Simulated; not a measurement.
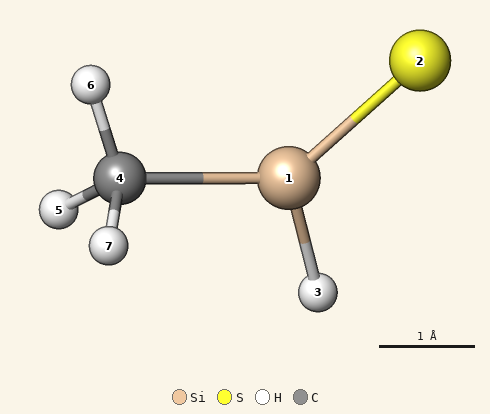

Figure 1. The input geometry (ball-and-stick view, seen at a tilt; atoms are numbered from 1 in the order of the input).

**Run report: CH4SSi, geometry relaxation**

CH4SSi, computed with RKS PBE0-D4/def2-TZVP.

Figures and captions count atoms from 1; the log counts them from 0 in places.

Input
```yaml
crystal:
  periodic: [false, false, false]
  atoms:
    - {symbol: Si, position_ang: [-0.679066, 0.494635, -0.125223]}
    - {symbol: S, position_ang: [-2.281233, -0.517275, -0.614814]}
    - {symbol: H, position_ang: [-0.353520, 1.818989, -0.715043]}
    - {symbol: C, position_ang: [0.477837, 0.103388, 1.266105]}
    - {symbol: H, position_ang: [1.500957, 0.391926, 1.015994]}
    - {symbol: H, position_ang: [0.439553, -0.956049, 1.520019]}
    - {symbol: H, position_ang: [0.171206, 0.680663, 2.145518]}
basis:
  gaussian: {orbitals: def2-TZVP}
hamiltonian: {xc: pbe0, dispersion: d4}
relax: {f_tol: 0.005, max_steps: 200}
```

Command:
```bash
dft run in.yaml --threads 8 --pin off --events-out ev --progress --plain --max-ram 19148MiB
```

Output
```
Functional definition: PBE0
  name "PBE0"
  cite "Adamo & Barone, J. Chem. Phys. 110, 6158 (1999) doi:10.1063/1.478522"
  cite "Perdew, Burke & Ernzerhof, Phys. Rev. Lett. 77, 3865 (1996) doi:10.1103/PhysRevLett.77.3865"
  parent pbe
  parameter a = 0.25
  parameter kappa = 0.804
  parameter beta = 0.06672455060314922
  exchange = (1 - a)*pbe_x(kappa = kappa, mu = beta*pi^2/3) + a*exact_x
  correlation = pbe_c(beta = beta)
895 factors; their error is unknown
mean field evaluation 1: about -19802.8282 eV, gradient 4.9e1 eV
mean field evaluation 2: about -19801.2424 eV, gradient 5.2e1 eV
mean field evaluation 4: about -19808.1568 eV, gradient 3.5e0 eV
mean field evaluation 8: about -19808.1924 eV, gradient 1.9e-2 eV
mean field evaluation 16: about -19808.2448 eV, gradient 2.5e-5 eV
mean field -19808.24476940 eV, -727.9395687650 hartree, gradient 2.5e-5 eV, S^2 0.000000; 0 other end points of the search recorded, 0 dependent functions left out
the calculation of the forces begins
reference -19808.24479615 eV, -727.9395697480 hartree; 20, 20 occupied and 109, 109 virtual orbitals, 895 factors
relax step   1: F+E_penalty+E_count = -19808.36578778 eV  Δ(F+E_penalty+E_count) = +0.000e0 eV  max|allowed force component| = 6.350e-1 eV/Å  Δτ_max = 0.0000 Å  (26 SCF iters, accepted)
these checks for a lower state are left out or cut short: starts, cluster_reference, orbital_swaps, neighbouring_geometries, increment
895 factors; their error is unknown
mean field -19808.25786418 eV, -727.9400499893 hartree, gradient 1.8e-5 eV, S^2 0.000000; 0 other end points of the search recorded, 0 dependent functions left out
the calculation of the forces begins
reference -19808.25789098 eV, -727.9400509743 hartree; 20, 20 occupied and 109, 109 virtual orbitals, 895 factors
relax step   2: F+E_penalty+E_count = -19808.37888178 eV  Δ(F+E_penalty+E_count) = -1.309e-2 eV  max|allowed force component| = 1.710e-1 eV/Å  Δτ_max = 0.0765 Å  (30 SCF iters, accepted)
these checks for a lower state are left out or cut short: starts, cluster_reference, orbital_swaps, neighbouring_geometries, increment
895 factors; their error is unknown
mean field -19808.26141891 eV, -727.9401806232 hartree, gradient 2.7e-5 eV, S^2 0.000000; 0 other end points of the search recorded, 0 dependent functions left out
the calculation of the forces begins
reference -19808.26144571 eV, -727.9401816081 hartree; 20, 20 occupied and 109, 109 virtual orbitals, 895 factors
relax step   3: F+E_penalty+E_count = -19808.38245004 eV  Δ(F+E_penalty+E_count) = -3.568e-3 eV  max|allowed force component| = 2.942e-2 eV/Å  Δτ_max = 0.0221 Å  (30 SCF iters, accepted)
these checks for a lower state are left out or cut short: starts, cluster_reference, orbital_swaps, neighbouring_geometries, increment
895 factors; their error is unknown
mean field evaluation 32: about -19808.2101 eV, gradient 6.9e-1 eV
mean field -19808.26196773 eV, -727.9402007918 hartree, gradient 2.7e-5 eV, S^2 0.000000; 0 other end points of the search recorded, 0 dependent functions left out
the calculation of the forces begins
reference -19808.26199452 eV, -727.9402017763 hartree; 20, 20 occupied and 109, 109 virtual orbitals, 895 factors
relax step   4: F+E_penalty+E_count = -19808.38291399 eV  Δ(F+E_penalty+E_count) = -4.639e-4 eV  max|allowed force component| = 8.351e-2 eV/Å  Δτ_max = 0.0136 Å  (31 SCF iters, accepted)
these checks for a lower state are left out or cut short: starts, cluster_reference, orbital_swaps, neighbouring_geometries, increment
895 factors; their error is unknown
mean field -19808.26327646 eV, -727.9402488869 hartree, gradient 1.2e-5 eV, S^2 0.000000; 0 other end points of the search recorded, 0 dependent functions left out
the calculation of the forces begins
reference -19808.26330326 eV, -727.9402498716 hartree; 20, 20 occupied and 109, 109 virtual orbitals, 895 factors
relax step   5: F+E_penalty+E_count = -19808.38416413 eV  Δ(F+E_penalty+E_count) = -1.250e-3 eV  max|allowed force component| = 1.014e-1 eV/Å  Δτ_max = 0.0325 Å  (30 SCF iters, accepted)
these checks for a lower state are left out or cut short: starts, cluster_reference, orbital_swaps, neighbouring_geometries, increment
895 factors; their error is unknown
mean field -19808.26421795 eV, -727.9402834861 hartree, gradient 9.7e-6 eV, S^2 0.000000; 0 other end points of the search recorded, 0 dependent functions left out
the calculation of the forces begins
reference -19808.26424485 eV, -727.9402844746 hartree; 20, 20 occupied and 109, 109 virtual orbitals, 895 factors
relax step   6: F+E_penalty+E_count = -19808.38498405 eV  Δ(F+E_penalty+E_count) = -8.199e-4 eV  max|allowed force component| = 1.952e-1 eV/Å  Δτ_max = 0.0983 Å  (31 SCF iters, accepted)
these checks for a lower state are left out or cut short: starts, cluster_reference, orbital_swaps, neighbouring_geometries, increment
895 factors; their error is unknown
mean field -19808.26221562 eV, -727.9402099016 hartree, gradient 8.9e-6 eV, S^2 0.000000; 0 other end points of the search recorded, 0 dependent functions left out
the calculation of the forces begins
reference -19808.26224248 eV, -727.9402108886 hartree; 20, 20 occupied and 109, 109 virtual orbitals, 895 factors
relax step   7: F+E_penalty+E_count = -19808.38336131 eV  Δ(F+E_penalty+E_count) = +1.623e-3 eV  max|allowed force component| = 2.718e-1 eV/Å  Δτ_max = 0.0866 Å  (31 SCF iters, rejected (line search))
these checks for a lower state are left out or cut short: starts, cluster_reference, orbital_swaps, neighbouring_geometries, increment
895 factors; their error is unknown
mean field evaluation 64: about -19808.2671 eV, gradient 1.5e-3 eV
mean field -19808.26709354 eV, -727.9403891620 hartree, gradient 1.3e-5 eV, S^2 0.000000; 0 other end points of the search recorded, 0 dependent functions left out
the calculation of the forces begins
reference -19808.26712043 eV, -727.9403901501 hartree; 20, 20 occupied and 109, 109 virtual orbitals, 895 factors
relax step   8: F+E_penalty+E_count = -19808.38802453 eV  Δ(F+E_penalty+E_count) = -3.040e-3 eV  max|allowed force component| = 5.692e-3 eV/Å  Δτ_max = 0.0346 Å  (31 SCF iters, accepted)
these checks for a lower state are left out or cut short: starts, cluster_reference, orbital_swaps, neighbouring_geometries, increment
895 factors; their error is unknown
mean field -19808.26731841 eV, -727.9403974259 hartree, gradient 1.3e-5 eV, S^2 0.000000; 0 other end points of the search recorded, 0 dependent functions left out
the calculation of the forces begins
reference -19808.26734529 eV, -727.9403984135 hartree; 20, 20 occupied and 109, 109 virtual orbitals, 895 factors
relax step   9: F+E_penalty+E_count = -19808.38825370 eV  Δ(F+E_penalty+E_count) = -2.292e-4 eV  max|allowed force component| = 4.635e-3 eV/Å  Δτ_max = 0.0197 Å  (31 SCF iters, accepted)
these checks for a lower state are left out or cut short: starts, cluster_reference, orbital_swaps, neighbouring_geometries, increment
895 factors; their error is unknown
mean field -19808.26744255 eV, -727.9404019878 hartree, gradient 1.2e-5 eV, S^2 0.000000; 0 other end points of the search recorded, 0 dependent functions left out
the calculation of the forces begins
reference -19808.26746938 eV, -727.9404029740 hartree; 20, 20 occupied and 109, 109 virtual orbitals, 895 factors
relax step  10: F+E_penalty+E_count = -19808.38838101 eV  Δ(F+E_penalty+E_count) = -1.273e-4 eV  max|allowed force component| = 1.703e-2 eV/Å  Δτ_max = 0.0341 Å  (29 SCF iters, accepted)
these checks for a lower state are left out or cut short: starts, cluster_reference, orbital_swaps, neighbouring_geometries, increment
895 factors; their error is unknown
mean field -19808.26744774 eV, -727.9404021784 hartree, gradient 9.8e-6 eV, S^2 0.000000; 0 other end points of the search recorded, 0 dependent functions left out
the calculation of the forces begins
reference -19808.26747457 eV, -727.9404031644 hartree; 20, 20 occupied and 109, 109 virtual orbitals, 895 factors
relax step  11: F+E_penalty+E_count = -19808.38839043 eV  Δ(F+E_penalty+E_count) = -9.423e-6 eV  max|allowed force component| = 9.634e-3 eV/Å  Δτ_max = 0.0021 Å  (24 SCF iters, accepted)
these checks for a lower state are left out or cut short: starts, cluster_reference, orbital_swaps, neighbouring_geometries, increment
895 factors; their error is unknown
mean field -19808.26746476 eV, -727.9404028040 hartree, gradient 7.4e-6 eV, S^2 0.000000; 0 other end points of the search recorded, 0 dependent functions left out
the calculation of the forces begins
reference -19808.26749159 eV, -727.9404037899 hartree; 20, 20 occupied and 109, 109 virtual orbitals, 895 factors
relax step  12: F+E_penalty+E_count = -19808.38840652 eV  Δ(F+E_penalty+E_count) = -1.609e-5 eV  max|allowed force component| = 1.231e-3 eV/Å  Δτ_max = 0.0016 Å  (23 SCF iters, accepted)
895 factors; their error is unknown
mean field evaluation 96: about -19801.4112 eV, gradient 5.1e1 eV
```

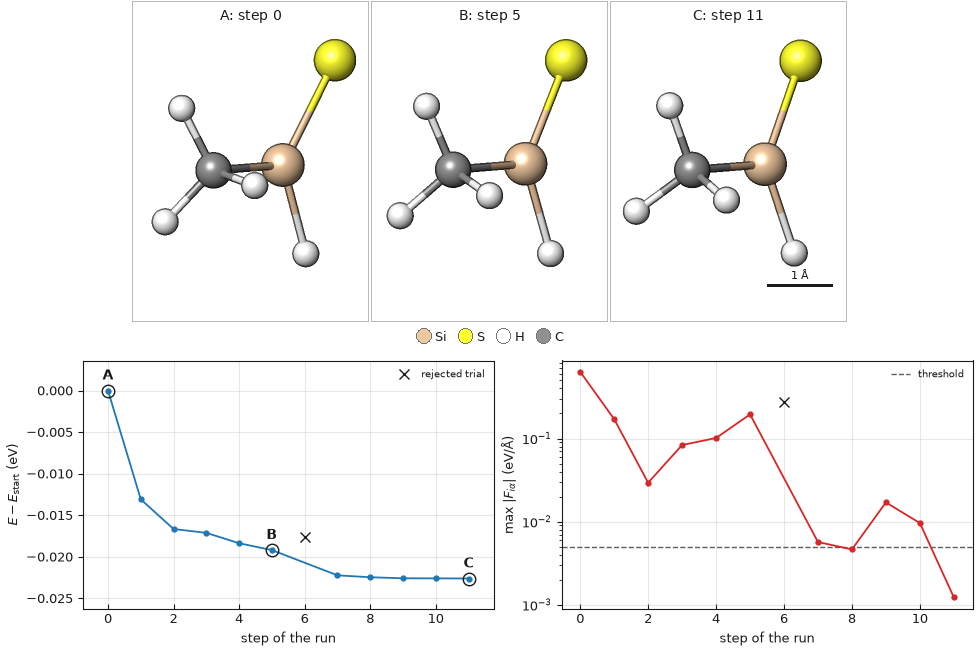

Figure 2. Frames of the relaxation (ball-and-stick view, seen at a tilt) above the curves, on which the letters mark them (the first geometry is step 0 here and step 1 in the log).

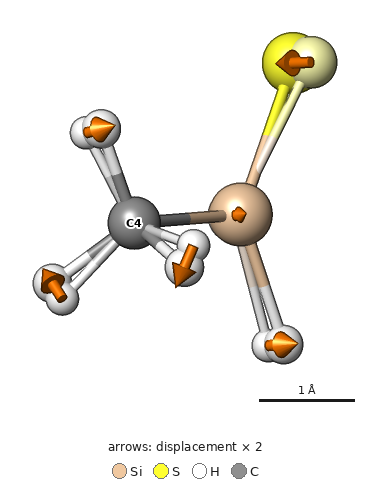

Figure 3. Start (faint) and end (solid) with the displacements as orange arrows, magnified 2 times (ball-and-stick view, seen at a tilt). The two geometries are laid on each other by the best rigid fit. Over 11 geometry steps the energy falls by 0.023 eV. Largest force component: 0.64 eV/Å at the start, 0.0012 eV/Å at the end. The line search rejected the trial step at point 6 (counted from 0) and went back. The largest moves after the best rigid fit, 0.25 Å, are those of S2 and H7. By element the largest moves are S 0.25 Å, H 0.25 Å, Si 0.08 Å, C 0.01 Å. Among the contacts that change: Si1–S2 1.957 → 1.942 Å. (Atoms are counted from 1 in the order of the input.)

```
mean field -19808.26746476 eV, -727.9404028040 hartree, gradient 9.3e-6 eV, S^2 0.000000; 1 other end points of the search recorded, 0 dependent functions left out
the calculation of the forces begins
reference -19808.26749159 eV, -727.9404037899 hartree; 20, 20 occupied and 109, 109 virtual orbitals, 895 factors
Total energy: -19808.38843335 eV, -727.9448483178 hartree
Atom 0 at    -0.734397     0.520094    -0.073456 Å, force    -0.000149    -0.000653     0.000362 eV/Å
Atom 1 at    -2.137827    -0.615219    -0.788577 Å, force     0.000649     0.000335     0.000205 eV/Å
Atom 2 at    -0.477784     1.901469    -0.564149 Å, force     0.000423     0.000202     0.000113 eV/Å
Atom 3 at     0.466772     0.103736     1.274337 Å, force    -0.001231    -0.000288    -0.000323 eV/Å
Atom 4 at     1.490785     0.189530     0.897297 Å, force    -0.000179    -0.000026    -0.000568 eV/Å
Atom 5 at     0.302536    -0.904883     1.652582 Å, force     0.000553     0.000653     0.000240 eV/Å
Atom 6 at     0.365648     0.821550     2.094522 Å, force    -0.000067    -0.000222    -0.000029 eV/Å
Dipole moment:     0.588218     0.302848     0.391453 e Å
```

Trajectory as extended XYZ (Å, eV, eV/Å), 12 frames, from step=1 to step=12
```
7
Properties=species:S:1:pos:R:3:forces:R:3 step=1 energy=-19808.36579
Si   -0.6791    0.4946   -0.1252   -0.6350  -0.1012   0.1297
S    -2.2812   -0.5173   -0.6148    0.4210   0.1724   0.0171
H    -0.3535    1.8190   -0.7150    0.0858  -0.0208  -0.0868
C     0.4778    0.1034    1.2661    0.0825  -0.0718  -0.0790
H     1.5010    0.3919    1.0160    0.0398   0.0024   0.0346
H     0.4396   -0.9560    1.5200   -0.0023   0.0029   0.0123
H     0.1712    0.6807    2.1455    0.0083   0.0162  -0.0280
7
Properties=species:S:1:pos:R:3:forces:R:3 step=2 energy=-19808.37888
Si   -0.7289    0.5259   -0.0763    0.1105  -0.0888  -0.1710
S    -2.2555   -0.5323   -0.6449   -0.0069   0.0353   0.0373
H    -0.3421    1.8073   -0.7324   -0.0436  -0.0015   0.0727
C     0.4757    0.1046    1.2686   -0.0726   0.0501   0.0571
H     1.4971    0.3846    0.9991   -0.0248   0.0117  -0.0287
H     0.4309   -0.9552    1.5199   -0.0218   0.0054  -0.0021
H     0.1985    0.6813    2.1584    0.0592  -0.0122   0.0348
7
Properties=species:S:1:pos:R:3:forces:R:3 step=3 energy=-19808.38245
Si   -0.7164    0.5149   -0.0909   -0.0039  -0.0073  -0.0238
S    -2.2569   -0.5309   -0.6434    0.0154   0.0045  -0.0021
H    -0.3496    1.8133   -0.7208   -0.0051  -0.0069   0.0180
C     0.4746    0.1051    1.2689   -0.0294   0.0074   0.0168
H     1.4964    0.3808    0.9972    0.0022   0.0002  -0.0116
H     0.4265   -0.9534    1.5249   -0.0057   0.0008   0.0027
H     0.2012    0.6865    2.1568    0.0264   0.0013  -0.0001
7
Properties=species:S:1:pos:R:3:forces:R:3 step=4 energy=-19808.38291
Si   -0.7198    0.5124   -0.0903    0.0162   0.0056  -0.0120
S    -2.2550   -0.5344   -0.6557    0.0236   0.0050   0.0045
H    -0.3536    1.8166   -0.7092   -0.0139  -0.0117   0.0135
C     0.4733    0.1039    1.2692    0.0020   0.0835  -0.0042
H     1.4961    0.3722    0.9903   -0.0248  -0.0046  -0.0160
H     0.4238   -0.9497    1.5345   -0.0179  -0.0773   0.0202
H     0.2110    0.6954    2.1538    0.0147  -0.0005  -0.0060
7
Properties=species:S:1:pos:R:3:forces:R:3 step=5 energy=-19808.38416
Si   -0.7228    0.5102   -0.0896    0.0237   0.0231   0.0238
S    -2.2421   -0.5457   -0.6790    0.0162  -0.0047  -0.0017
H    -0.3677    1.8285   -0.6844   -0.0154  -0.0139   0.0034
C     0.4705    0.1025    1.2704    0.0331   0.1014  -0.0049
H     1.4943    0.3492    0.9718   -0.0396  -0.0180  -0.0052
H     0.4090   -0.9452    1.5556   -0.0205  -0.0763   0.0165
H     0.2346    0.7168    2.1476    0.0024  -0.0115  -0.0319
7
Properties=species:S:1:pos:R:3:forces:R:3 step=6 energy=-19808.38498
Si   -0.7314    0.5095   -0.0829   -0.0235   0.0361   0.0249
S    -2.1955   -0.5834   -0.7460    0.0662   0.0341   0.0196
H    -0.4163    1.8676   -0.6137   -0.0282  -0.0573   0.0029
C     0.4646    0.0997    1.2738    0.1408   0.1318   0.1051
H     1.4919    0.2728    0.9192   -0.1734  -0.0651   0.0731
H     0.3567   -0.9310    1.6163    0.0070   0.0642  -0.0304
H     0.3057    0.7812    2.1258    0.0112  -0.1437  -0.1952
7
Properties=species:S:1:pos:R:3:forces:R:3 step=7 energy=-19808.38336 accepted=F
Si   -0.7340    0.5322   -0.0662   -0.0028  -0.2718  -0.1195
S    -2.1359   -0.6125   -0.7719   -0.0216   0.0321   0.0142
H    -0.4814    1.8996   -0.5716    0.0271   0.1553  -0.0064
C     0.4751    0.0993    1.2653   -0.0408   0.0159   0.0452
H     1.5079    0.1877    0.9157   -0.0316   0.0359  -0.0301
H     0.3031   -0.9086    1.6433   -0.0104   0.0199  -0.0134
H     0.3409    0.8185    2.0778    0.0801   0.0127   0.1100
7
Properties=species:S:1:pos:R:3:forces:R:3 step=8 energy=-19808.38803
Si   -0.7308    0.5170   -0.0773   -0.0056   0.0011  -0.0055
S    -2.1698   -0.5957   -0.7563    0.0042  -0.0015   0.0007
H    -0.4431    1.8805   -0.5992   -0.0025   0.0033   0.0006
C     0.4676    0.1030    1.2732    0.0026  -0.0057   0.0050
H     1.4933    0.2383    0.9166    0.0011  -0.0027   0.0005
H     0.3333   -0.9199    1.6241   -0.0033   0.0036  -0.0010
H     0.3252    0.7930    2.1114    0.0034   0.0019  -0.0003
7
Properties=species:S:1:pos:R:3:forces:R:3 step=9 energy=-19808.38825
Si   -0.7320    0.5184   -0.0760    0.0009   0.0008   0.0008
S    -2.1579   -0.6032   -0.7677    0.0016  -0.0019  -0.0002
H    -0.4563    1.8887   -0.5871   -0.0004   0.0010   0.0020
C     0.4676    0.1033    1.2738   -0.0045   0.0005  -0.0046
H     1.4930    0.2202    0.9098    0.0005  -0.0020   0.0003
H     0.3212   -0.9146    1.6339   -0.0004   0.0008   0.0016
H     0.3402    0.8035    2.1058    0.0022   0.0008   0.0002
7
Properties=species:S:1:pos:R:3:forces:R:3 step=10 energy=-19808.38838
Si   -0.7348    0.5203   -0.0735    0.0014  -0.0049  -0.0004
S    -2.1379   -0.6163   -0.7884    0.0096   0.0105   0.0043
H    -0.4771    1.9020   -0.5635   -0.0048  -0.0039  -0.0014
C     0.4669    0.1039    1.2742    0.0018   0.0012   0.0048
H     1.4914    0.1894    0.8969   -0.0170  -0.0021   0.0060
H     0.3015   -0.9051    1.6520    0.0063   0.0120  -0.0009
H     0.3657    0.8221    2.0947    0.0027  -0.0129  -0.0124
7
Properties=species:S:1:pos:R:3:forces:R:3 step=11 energy=-19808.38839
Si   -0.7331    0.5198   -0.0744   -0.0096   0.0011   0.0056
S    -2.1383   -0.6146   -0.7876    0.0030  -0.0012  -0.0015
H    -0.4789    1.9019   -0.5645    0.0054  -0.0017   0.0003
C     0.4672    0.1035    1.2742    0.0021   0.0020  -0.0009
H     1.4917    0.1894    0.8982   -0.0039  -0.0007   0.0026
H     0.3024   -0.9052    1.6524    0.0018   0.0041  -0.0019
H     0.3648    0.8215    2.0943    0.0014  -0.0035  -0.0042
7
Properties=species:S:1:pos:R:3:forces:R:3 step=12 energy=-19808.38841
Si   -0.7344    0.5201   -0.0735   -0.0001  -0.0007   0.0004
S    -2.1378   -0.6152   -0.7886    0.0006   0.0003   0.0002
H    -0.4778    1.9015   -0.5641    0.0004   0.0002   0.0001
C     0.4668    0.1037    1.2743   -0.0012  -0.0003  -0.0003
H     1.4908    0.1895    0.8973   -0.0002   0.0000  -0.0006
H     0.3025   -0.9049    1.6526    0.0006   0.0007   0.0002
H     0.3656    0.8216    2.0945   -0.0001  -0.0002   0.0000
```

Summary

- outcome: converged
- total energy: −19808.3884 eV
- mean-field energy: −19808.2675 eV
- dispersion energy: −0.1209 eV
- SCF solution under orbital rotations: stable
- largest force (length of the vector) at the end: 0.001 eV/Å
- dipole moment: 3.69 D
- hardware: 8 threads of Arm Neoverse V1, 23 GiB of memory available, shared host
- wall time: 9.5 s (CPU time 59 s)
- peak memory: 0.54 GiB
